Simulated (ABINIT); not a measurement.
# Beyond one shot: Si3N4 (Fd-3m)

Aim: iterate the self-energy on Si3N4 (Fd-3m) and follow the gap from cycle to cycle.

Method: PBE and many-body steps on it, plane waves, in ABINIT 10.8.3.

**What was measured.**

- Gap 4.3 ± 0.25 eV: gap from soft X-ray absorption and emission edges; soft X-ray absorption and emission spectroscopy; powder (earlier literature measurement) (quoted in “Photoluminescence and electronic transitions in cubic silicon nitride”, 2016, pmc:4698759).

Report form: the programs' logs are mostly left out.

### 1. The structure

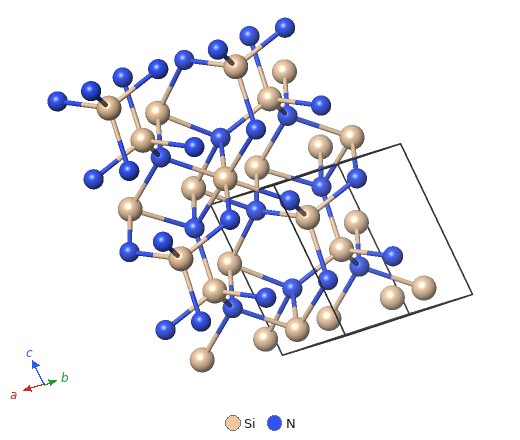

Start, viewed slightly off an axis; silicon light orange, nitrogen blue. 2×1×2 cells are drawn. Bonds to atoms that aren't drawn are left out.

The cell and positions are those that the Materials Project relaxed with its own functionals (PBE, PBE+U or r2SCAN), kept fixed. This is not the form that Si3N4 usually takes at ambient conditions.

### 2. Empty states on the mesh, 4×4×4 mesh, 120 bands

This step: ABINIT 10.8.3; DFT, PBE, plane waves, norm-conserving pseudopotentials.

The sums over transitions need many empty states on a uniform mesh; this step solves for them.

run.abi

```
acell 3*1.0 Angstrom
rprim 
  -0.000000000000 3.893718000000 3.893718000000
  3.893718000000 0.000000000000 3.893718000000
  3.893718000000 3.893718000000 -0.000000000000
ntypat 2
znucl 14 7
natom 14
typat 1 1 1 1 1 1 2 2 2 2 2 2 2 2
xred 
  0.125000000000 0.125000000000 0.625000000000
  0.125000000000 0.625000000000 0.125000000000
  0.625000000000 0.125000000000 0.125000000000
  0.125000000000 0.125000000000 0.125000000000
  0.750000000000 0.750000000000 0.750000000000
  0.500000000000 0.500000000000 0.500000000000
  0.367563000000 0.367563000000 0.367563000000
  0.352689000000 0.882437000000 0.882437000000
  0.882437000000 0.882437000000 0.352689000000
  0.882437000000 0.352689000000 0.882437000000
  0.367563000000 0.367563000000 0.897311000000
  0.367563000000 0.897311000000 0.367563000000
  0.882437000000 0.882437000000 0.882437000000
  0.897311000000 0.367563000000 0.367563000000
pp_dirpath "pseudos"
pseudos "Si.upf, N.upf"
ecut 36
ngkpt 4 4 4
nshiftk 1
shiftk 0 0 0
kptopt 1
chksymbreak 0
iscf -2
irdden 1
istwfk *1
nband 120
nbdbuf 10
tolwfr 1e-09
nstep 60
prtvol 0
indata_prefix "in"
outdata_prefix "out"
tmpdata_prefix "tmp"
```

Launch:

```bash
$ OMP_NUM_THREADS=1 mpirun -n 8 abinit run.abi > log
```

Run time: 44 s. Hardware: 8 MPI ranks of Intel Xeon Platinum 8488C (Sapphire Rapids), shared host; peak memory 0.92 GiB.

Numbers from this step:

```yaml
gap: 3.398 eV
k_of_the_valence_top: -0.25, 0.25, 0
k_of_the_conduction_bottom: 0, 0, 0
least_direct_gap: 3.407 eV
k_points_computed: 8
lowest_point_of_the_top_converged_band_above_the_valence_top: 32.78 eV
```

On this mesh the gap is 3.398 eV.

The density comes from a self-consistent run that is not shown.

### 3. Screening, 4×4×4 mesh, 110 bands, screening to 106.1 eV

The RPA dielectric matrix is built and inverted for each q.

This step: RPA screening on PBE, plane waves, norm-conserving pseudopotentials.

Edit run.abi of step 2 so:

```diff
@@ -32,10 +32,11 @@
 chksymbreak 0
-iscf -2
-irdden 1
 istwfk *1
-nband 120
-nbdbuf 10
-tolwfr 1e-09
-nstep 60
-prtvol 0
+occopt 1
+irdwfk 1
+optdriver 3
+nband 110
+ecuteps 3.9
+inclvkb 2
+awtr 1
+symchi 1
 indata_prefix "in"
```

The job ended after 2.2 min (8 MPI ranks; peak memory 4.7 GiB; 18 min of CPU time).

This step gave:

```
ε∞ with local fields, on this mesh, along the program's q direction : 5.064
the same without local fields                                       : 5.394
plasma frequency                                                    : 27.34 eV
plane waves in the screening matrix                                 : 283
```

Local fields lower ε∞ by 6 %.

### 4. G0W0

The self-energy is evaluated for the states that the input lists, and the levels follow from it, in one-shot runs by the linearised quasiparticle equation.

This step: G0W0 on PBE, plane waves, norm-conserving pseudopotentials.

Edit run.abi of step 3 so:

```diff
@@ -35,8 +35,17 @@
 irdwfk 1
-optdriver 3
+optdriver 4
 nband 110
+gwcalctyp 0
+ecutsigx 36
+symsigma 1
+nkptgw 2
+kptgw 
+  -0.2500000000 0.2500000000 0.0000000000
+  0.0000000000 0.0000000000 0.0000000000
+bdgw 
+  31 34
+  30 35
 ecuteps 3.9
-inclvkb 2
-awtr 1
-symchi 1
+irdscr 1
+ppmodel 1
 indata_prefix "in"
```

It took 18 s on 8 MPI ranks; peak memory 3.2 GiB; 2.2 min of CPU time.

Numbers from this step:

- G0W0 gap on the points computed: 4.339 eV
- starting gap on the mesh: 3.398 eV
- k of the valence top: -0.25, 0.25, 0
- k of the conduction bottom: 0, 0, 0
- Z at the valence top: 0.813
- Z at the conduction bottom: 0.844
- least direct G0W0 gap on the computed points: 4.384 eV

The gap on the mesh goes from 3.40 eV to 4.34 eV, a correction of +0.94 eV.

### 5. evGW0, cycle 1

This step: evGW0 on PBE, plane waves, norm-conserving pseudopotentials.

Edit run.abi of step 4 so:

```diff
@@ -37,12 +37,24 @@
 nband 110
-gwcalctyp 0
+gwcalctyp 10
 ecutsigx 36
 symsigma 1
-nkptgw 2
+nkptgw 8
 kptgw 
+  0.0000000000 0.0000000000 0.0000000000
+  0.2500000000 0.0000000000 0.0000000000
+  0.5000000000 0.0000000000 0.0000000000
+  0.2500000000 0.2500000000 0.0000000000
+  0.5000000000 0.2500000000 0.0000000000
   -0.2500000000 0.2500000000 0.0000000000
-  0.0000000000 0.0000000000 0.0000000000
+  0.5000000000 0.5000000000 0.0000000000
+  -0.2500000000 0.5000000000 0.2500000000
 bdgw 
-  31 34
-  30 35
+  9 46
+  9 46
+  9 46
+  9 46
+  9 46
+  9 46
+  9 46
+  9 46
 ecuteps 3.9
```

Wall time 7.8 min (8 MPI ranks); peak memory 12 GiB; 62 min of CPU time.

This step gave:

```
quasiparticle gap on the mesh                         : 4.506 eV
gap of the density functional on the mesh             : 3.398 eV
k of the valence top                                  : -0.25, 0.25, 0
k of the conduction bottom                            : 0, 0, 0
Z at the valence top                                  : 0.813
Z at the conduction bottom                            : 0.844
least direct quasiparticle gap on the computed points : 4.56 eV
```

Against G0W0 in ABINIT (4×4×4 mesh, 110 bands, screening to 106.1 eV, Godby-Needs plasmon pole), the gap moves by +0.167 eV. This first cycle still uses the starting levels; it takes the full correction, at all points of the mesh, and its linearised value is 4.339 eV.

### 6. evGW0, cycle 2

The corrected levels of the last cycle go back in.

Edit run.abi of step 5 so:

```diff
@@ -62,2 +62,3 @@
 ppmodel 1
+irdqps 1
 indata_prefix "in"
```

It took 7.3 min on 8 MPI ranks; peak memory 12 GiB; 58 min of CPU time.

This step gave:

```
quasiparticle gap on the mesh                         : 4.492 eV
gap of the density functional on the mesh             : 3.398 eV
k of the valence top                                  : -0.25, 0.25, 0
k of the conduction bottom                            : 0, 0, 0
least direct quasiparticle gap on the computed points : 4.540 eV
```

Against the cycle before, the gap moves by −0.014 eV.

### 7. evGW0, cycle 3

run.abi is that of step 6.

It took 7.3 min on 8 MPI ranks; peak memory 12 GiB.

Numbers from this step:

```
quasiparticle gap on the mesh                         : 4.483 eV
gap of the density functional on the mesh             : 3.398 eV
k of the valence top                                  : -0.25, 0.25, 0
k of the conduction bottom                            : 0, 0, 0
least direct quasiparticle gap on the computed points : 4.531 eV
```

Against the cycle before, the gap moves by −0.009 eV.

### 8. Screening, 4×4×4 mesh, 110 bands, screening to 106.1 eV

This step: RPA screening on PBE, plane waves, norm-conserving pseudopotentials.

Edit run.abi of step 7 so:

```diff
@@ -35,30 +35,13 @@
 irdwfk 1
-optdriver 4
+optdriver 3
 nband 110
+ecuteps 3.9
+inclvkb 2
+awtr 1
+symchi 1
 gwcalctyp 10
-ecutsigx 36
-symsigma 1
-nkptgw 8
-kptgw 
-  0.0000000000 0.0000000000 0.0000000000
-  0.2500000000 0.0000000000 0.0000000000
-  0.5000000000 0.0000000000 0.0000000000
-  0.2500000000 0.2500000000 0.0000000000
-  0.5000000000 0.2500000000 0.0000000000
-  -0.2500000000 0.2500000000 0.0000000000
-  0.5000000000 0.5000000000 0.0000000000
-  -0.2500000000 0.5000000000 0.2500000000
-bdgw 
-  9 46
-  9 46
-  9 46
-  9 46
-  9 46
-  9 46
-  9 46
-  9 46
-ecuteps 3.9
-irdscr 1
-ppmodel 1
-irdqps 1
+mbpt_sciss 1.315 eV
+nqptdm 1
+qptdm 
+  0 0 0
 indata_prefix "in"
```

Elapsed: 37 s, on 8 MPI ranks; peak memory 4.7 GiB.

This step gave:

```
ε∞ with local fields, on this mesh, along the program's q direction : 4.605
the same without local fields                                       : 4.877
plasma frequency                                                    : 27.34 eV
plane waves in the screening matrix                                 : 283
```

This screening uses the functional's bands under a rigid shift, the mean opening of the cycle before.

### 9. Screening, 4×4×4 mesh, 110 bands, screening to 106.1 eV

This step: RPA screening on PBE from quasiparticle energies, plane waves, norm-conserving pseudopotentials.

Edit run.abi of step 8 so:

```diff
@@ -41,7 +41,13 @@
 symchi 1
+irdqps 1
 gwcalctyp 10
-mbpt_sciss 1.315 eV
-nqptdm 1
+nqptdm 7
 qptdm 
-  0 0 0
+  0.2500000000 0.0000000000 0.0000000000
+  0.5000000000 0.0000000000 0.0000000000
+  0.2500000000 0.2500000000 0.0000000000
+  0.5000000000 0.2500000000 0.0000000000
+  -0.2500000000 0.2500000000 0.0000000000
+  0.5000000000 0.5000000000 0.0000000000
+  -0.2500000000 0.5000000000 0.2500000000
 indata_prefix "in"
```

mrgscr.stdin

```
2
merged
q0_SCR
out_SCR
1
```

Launch:

```bash
$ OMP_NUM_THREADS=1 mpirun -n 8 abinit run.abi > log; mrgscr < mrgscr.stdin
```

Wall time 73 s (8 MPI ranks); peak memory 3.9 GiB.

This step gave:

```yaml
plasma_frequency: 27.34 eV
plane_waves_in_the_screening_matrix: 283
```

This screening reads the quasiparticle levels of the cycle before.

### 10. evGW, cycle 1

This step: evGW on PBE, plane waves, norm-conserving pseudopotentials.

Edit run.abi of step 9 so:

```diff
@@ -35,12 +35,10 @@
 irdwfk 1
-optdriver 3
+optdriver 4
 nband 110
-ecuteps 3.9
-inclvkb 2
-awtr 1
-symchi 1
-irdqps 1
 gwcalctyp 10
-nqptdm 7
-qptdm 
+ecutsigx 36
+symsigma 1
+nkptgw 8
+kptgw 
+  0.0000000000 0.0000000000 0.0000000000
   0.2500000000 0.0000000000 0.0000000000
@@ -52,2 +50,15 @@
   -0.2500000000 0.5000000000 0.2500000000
+bdgw 
+  9 46
+  9 46
+  9 46
+  9 46
+  9 46
+  9 46
+  9 46
+  9 46
+ecuteps 3.9
+irdscr 1
+ppmodel 1
+irdqps 1
 indata_prefix "in"
```

Launch:

```bash
$ OMP_NUM_THREADS=1 mpirun -n 8 abinit run.abi > log
```

The job ended after 7 min (8 MPI ranks; peak memory 12 GiB).

Numbers from this step:

| Quantity | Value |
| --- | --- |
| quasiparticle gap on the mesh | 4.692 eV |
| gap of the density functional on the mesh | 3.398 eV |
| k of the valence top | -0.25, 0.25, 0 |
| k of the conduction bottom | 0, 0, 0 |
| least direct quasiparticle gap on the computed points | 4.740 eV |

Against G0W0 in ABINIT (4×4×4 mesh, 110 bands, screening to 106.1 eV, Godby-Needs plasmon pole), the gap moves by +0.353 eV.

### 11. Screening, 4×4×4 mesh, 110 bands, screening to 106.1 eV

This step: RPA screening on PBE, plane waves, norm-conserving pseudopotentials.

Edit run.abi of step 10 so:

```diff
@@ -35,30 +35,13 @@
 irdwfk 1
-optdriver 4
+optdriver 3
 nband 110
+ecuteps 3.9
+inclvkb 2
+awtr 1
+symchi 1
 gwcalctyp 10
-ecutsigx 36
-symsigma 1
-nkptgw 8
-kptgw 
-  0.0000000000 0.0000000000 0.0000000000
-  0.2500000000 0.0000000000 0.0000000000
-  0.5000000000 0.0000000000 0.0000000000
-  0.2500000000 0.2500000000 0.0000000000
-  0.5000000000 0.2500000000 0.0000000000
-  -0.2500000000 0.2500000000 0.0000000000
-  0.5000000000 0.5000000000 0.0000000000
-  -0.2500000000 0.5000000000 0.2500000000
-bdgw 
-  9 46
-  9 46
-  9 46
-  9 46
-  9 46
-  9 46
-  9 46
-  9 46
-ecuteps 3.9
-irdscr 1
-ppmodel 1
-irdqps 1
+mbpt_sciss 1.543 eV
+nqptdm 1
+qptdm 
+  0 0 0
 indata_prefix "in"
```

Elapsed: 37 s, on 8 MPI ranks; peak memory 4.8 GiB; 4.9 min of CPU time.

Numbers from this step:

```
ε∞ with local fields, on this mesh, along the program's q direction : 4.536
the same without local fields                                       : 4.800
plasma frequency                                                    : 27.34 eV
plane waves in the screening matrix                                 : 283
```

This screening uses the functional's bands under a rigid shift, the mean opening of the cycle before.

### 12. Screening, 4×4×4 mesh, 110 bands, screening to 106.1 eV

This step: RPA screening on PBE from quasiparticle energies, plane waves, norm-conserving pseudopotentials.

Edit run.abi of step 11 so:

```diff
@@ -41,7 +41,13 @@
 symchi 1
+irdqps 1
 gwcalctyp 10
-mbpt_sciss 1.543 eV
-nqptdm 1
+nqptdm 7
 qptdm 
-  0 0 0
+  0.2500000000 0.0000000000 0.0000000000
+  0.5000000000 0.0000000000 0.0000000000
+  0.2500000000 0.2500000000 0.0000000000
+  0.5000000000 0.2500000000 0.0000000000
+  -0.2500000000 0.2500000000 0.0000000000
+  0.5000000000 0.5000000000 0.0000000000
+  -0.2500000000 0.5000000000 0.2500000000
 indata_prefix "in"
```

mrgscr.stdin is that of step 9.

Launch:

```bash
$ OMP_NUM_THREADS=1 mpirun -n 8 abinit run.abi > log; mrgscr < mrgscr.stdin
```

Run time: 76 s. Hardware: 8 MPI ranks; peak memory 3.9 GiB; 10 min of CPU time.

Numbers from this step:

- plasma frequency: 27.34 eV
- plane waves in the screening matrix: 283

This screening reads the quasiparticle levels of the cycle before.

### 13. evGW, cycle 2

This step: evGW on PBE, plane waves, norm-conserving pseudopotentials.

Edit run.abi of step 12 so:

```diff
@@ -35,12 +35,10 @@
 irdwfk 1
-optdriver 3
+optdriver 4
 nband 110
-ecuteps 3.9
-inclvkb 2
-awtr 1
-symchi 1
-irdqps 1
 gwcalctyp 10
-nqptdm 7
-qptdm 
+ecutsigx 36
+symsigma 1
+nkptgw 8
+kptgw 
+  0.0000000000 0.0000000000 0.0000000000
   0.2500000000 0.0000000000 0.0000000000
@@ -52,2 +50,15 @@
   -0.2500000000 0.5000000000 0.2500000000
+bdgw 
+  9 46
+  9 46
+  9 46
+  9 46
+  9 46
+  9 46
+  9 46
+  9 46
+ecuteps 3.9
+irdscr 1
+ppmodel 1
+irdqps 1
 indata_prefix "in"
```

Launch:

```bash
$ OMP_NUM_THREADS=1 mpirun -n 8 abinit run.abi > log
```

The job ended after 6.9 min (8 MPI ranks; peak memory 12 GiB; 55 min of CPU time).

Numbers from this step:

```
quasiparticle gap on the mesh                         : 4.712 eV
gap of the density functional on the mesh             : 3.398 eV
k of the valence top                                  : -0.25, 0.25, 0
k of the conduction bottom                            : 0, 0, 0
least direct quasiparticle gap on the computed points : 4.76 eV
```

Against the cycle before, the gap moves by +0.020 eV.

### 14. Screening, 4×4×4 mesh, 110 bands, screening to 106.1 eV

This step: RPA screening on PBE, plane waves, norm-conserving pseudopotentials.

Edit run.abi of step 13 so:

```diff
@@ -35,30 +35,13 @@
 irdwfk 1
-optdriver 4
+optdriver 3
 nband 110
+ecuteps 3.9
+inclvkb 2
+awtr 1
+symchi 1
 gwcalctyp 10
-ecutsigx 36
-symsigma 1
-nkptgw 8
-kptgw 
-  0.0000000000 0.0000000000 0.0000000000
-  0.2500000000 0.0000000000 0.0000000000
-  0.5000000000 0.0000000000 0.0000000000
-  0.2500000000 0.2500000000 0.0000000000
-  0.5000000000 0.2500000000 0.0000000000
-  -0.2500000000 0.2500000000 0.0000000000
-  0.5000000000 0.5000000000 0.0000000000
-  -0.2500000000 0.5000000000 0.2500000000
-bdgw 
-  9 46
-  9 46
-  9 46
-  9 46
-  9 46
-  9 46
-  9 46
-  9 46
-ecuteps 3.9
-irdscr 1
-ppmodel 1
-irdqps 1
+mbpt_sciss 1.563 eV
+nqptdm 1
+qptdm 
+  0 0 0
 indata_prefix "in"
```

Run time: 39 s. Hardware: 8 MPI ranks; peak memory 4.7 GiB; 5.2 min of CPU time.

Numbers from this step:

```
ε∞ with local fields, on this mesh, along the program's q direction : 4.530
the same without local fields                                       : 4.794
plasma frequency                                                    : 27.34 eV
plane waves in the screening matrix                                 : 283
```

This screening uses the functional's bands under a rigid shift, the mean opening of the cycle before.

### 15. Screening, 4×4×4 mesh, 110 bands, screening to 106.1 eV

This step: RPA screening on PBE from quasiparticle energies, plane waves, norm-conserving pseudopotentials.

Edit run.abi of step 14 so:

```diff
@@ -41,7 +41,13 @@
 symchi 1
+irdqps 1
 gwcalctyp 10
-mbpt_sciss 1.563 eV
-nqptdm 1
+nqptdm 7
 qptdm 
-  0 0 0
+  0.2500000000 0.0000000000 0.0000000000
+  0.5000000000 0.0000000000 0.0000000000
+  0.2500000000 0.2500000000 0.0000000000
+  0.5000000000 0.2500000000 0.0000000000
+  -0.2500000000 0.2500000000 0.0000000000
+  0.5000000000 0.5000000000 0.0000000000
+  -0.2500000000 0.5000000000 0.2500000000
 indata_prefix "in"
```

mrgscr.stdin is that of step 12.

Launch:

```bash
$ OMP_NUM_THREADS=1 mpirun -n 8 abinit run.abi > log; mrgscr < mrgscr.stdin
```

The job ended after 76 s (8 MPI ranks; peak memory 3.9 GiB).

This step gave:

- plasma frequency: 27.34 eV
- plane waves in the screening matrix: 283

This screening reads the quasiparticle levels of the cycle before.

### 16. evGW, cycle 3

This step: evGW on PBE, plane waves, norm-conserving pseudopotentials.

Edit run.abi of step 15 so:

```diff
@@ -35,12 +35,10 @@
 irdwfk 1
-optdriver 3
+optdriver 4
 nband 110
-ecuteps 3.9
-inclvkb 2
-awtr 1
-symchi 1
-irdqps 1
 gwcalctyp 10
-nqptdm 7
-qptdm 
+ecutsigx 36
+symsigma 1
+nkptgw 8
+kptgw 
+  0.0000000000 0.0000000000 0.0000000000
   0.2500000000 0.0000000000 0.0000000000
@@ -52,2 +50,15 @@
   -0.2500000000 0.5000000000 0.2500000000
+bdgw 
+  9 46
+  9 46
+  9 46
+  9 46
+  9 46
+  9 46
+  9 46
+  9 46
+ecuteps 3.9
+irdscr 1
+ppmodel 1
+irdqps 1
 indata_prefix "in"
```

Launch:

```bash
$ OMP_NUM_THREADS=1 mpirun -n 8 abinit run.abi > log
```

Run time: 6.7 min. Hardware: 8 MPI ranks; peak memory 12 GiB; 54 min of CPU time.

This step gave:

| Property | Result |
| --- | --- |
| quasiparticle gap on the mesh | 4.713 eV |
| gap of the density functional on the mesh | 3.398 eV |
| k of the valence top | -0.25, 0.25, 0 |
| k of the conduction bottom | 0, 0, 0 |
| least direct quasiparticle gap on the computed points | 4.76 eV |

Against the cycle before, the gap moves by +0.001 eV.

### 17. The runs together

Times are wall times on 8 MPI ranks of Intel Xeon Platinum 8488C (Sapphire Rapids), shared host, good to a factor of about two. A run's time includes the screening step that it read.

```csv
run,mesh,bands,screening cutoff (eV),DFT gap (eV),gap on the mesh (eV),direct (eV),ε∞ used,time
G0W0,4×4×4,110,106.1,3.398,4.339,4.384,5.06,2.5 min
"evGW0, cycle 1",4×4×4,110,106.1,3.398,4.506,4.560,5.06,10 min
"evGW0, cycle 2",4×4×4,110,106.1,3.398,4.492,4.540,5.06,9.5 min
"evGW0, cycle 3",4×4×4,110,106.1,3.398,4.483,4.531,5.06,9.5 min
"evGW, cycle 1",4×4×4,110,106.1,3.398,4.692,4.740,4.60,8.8 min
"evGW, cycle 2",4×4×4,110,106.1,3.398,4.712,4.760,4.54,8.8 min
"evGW, cycle 3",4×4×4,110,106.1,3.398,4.713,4.760,4.53,8.7 min
```

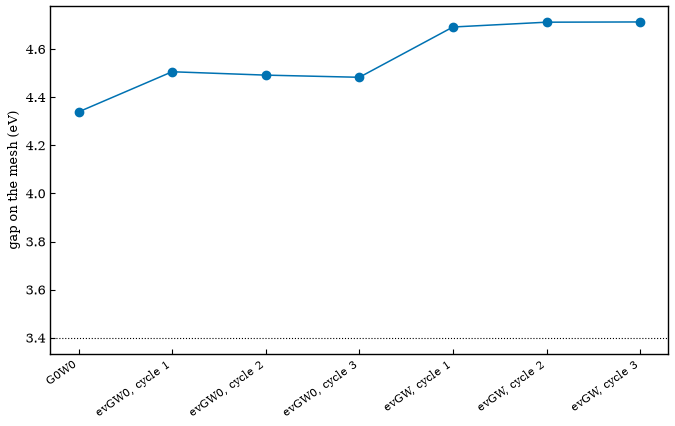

The gap through the cycles; the dotted line is the starting gap.

### 18. Outcome

- G0W0: 4.339 eV
- evGW0, cycle 1: 4.506 eV
- evGW0, cycle 2: 4.492 eV
- evGW0, cycle 3: 4.483 eV
- evGW, cycle 1: 4.692 eV
- evGW, cycle 2: 4.712 eV
- evGW, cycle 3: 4.713 eV
- known limits: not at the basis limit

Only the bands that the input lists are updated; the others, empty or deep, keep the functional's energies or take a rigid shift. The evGW loop starts from the last levels of evGW0, so its cycles and time come on top of those. evGW0 ends at 4.48 eV, +0.14 eV from G0W0, after 3 cycles that took 22 min beside the first screening; the last moved the gap by 0.009 eV. evGW ends at 4.71 eV, +0.37 eV from G0W0, after 3 cycles that took 26 min beside the first screening; the last moved the gap by 0.001 eV. Against experiment, by evGW, cycle 3: the gap of 4.71 eV lies +0.41 eV from the measured 4.3 ± 0.25 eV (electronic, quoted 2016). These are gaps on the mesh, at modest bands and cutoff. The calculation has static nuclei and no excitons; a measured gap holds zero-point and thermal motion, which mostly lowers it. Bands and cutoff are finite, so the gap is not at the basis limit. The miss can reach some tenths of an eV and take either sign; the mesh is an error of its own. In the updated screening the q = 0 part is built from Kohn-Sham bands under a rigid shift, the other q from the quasiparticle levels.

[Paths, hosts, dates, memory and timing lines, banners, echoed tables and standing remarks are left out of the program output.]

[Logs are printed without paths, hosts, clocks, repeated set-up lines and the standing remarks that a program may print on its own settings, such as how far it seeks lower states.]

[Runs of the session that timed out or met a known fault of the program may be left out.]

[Hosts, paths, dates, database ids (printed as entryN), source tags and the programs' standing remarks are cut or masked in the printed files.]

[G0W0 gaps are taken among the corrected bands and points alone; a level outside them can change the order at an edge.]

[Where the unnamed code stands beside ABINIT at settings called matched, ABINIT's density can come from a denser mesh and the files from another edition; pairs whose starting gaps differed by over 0.03 eV were left out, so agreement reads better than it is.]
